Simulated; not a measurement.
# Neighbours in CaPd₂, shell by shell

CaPd₂ in the cubic space group Fd3̄m; a = 7.516 Å. This is the relaxed structure, by LDA.

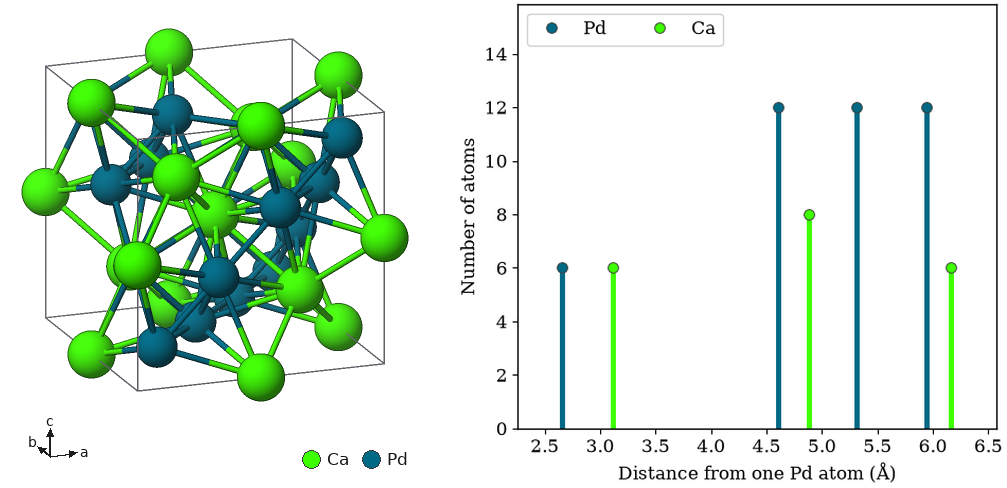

Counting outward from one Pd, the atoms come in shells: 6 Pd at 2.66 Å, 6 Ca at 3.12 Å, 12 Pd at 4.60 Å and 8 Ca at 4.88 Å. A pair distribution function has its peaks at these distances, each broadened by the atoms' motion. The nearest atoms are Pd themselves.

| distance (Å) | element | atoms |
| --- | --- | --- |
| 2.657 | Pd | 6 |
| 3.116 | Ca | 6 |
| 4.602 | Pd | 12 |
| 4.882 | Ca | 8 |
| 5.314 | Pd | 12 |
| 5.942 | Pd | 12 |
| 6.161 | Ca | 6 |

Whether CaPd₂ takes this structure at room conditions isn't tested here.

The run (cell relaxation, LDA, CaPd2, 6 atoms, k-mesh 9×9×9, cutoff 420 eV) took 14 s on 1 thread of AMD EPYC 9R45 (Zen 5), shared host.
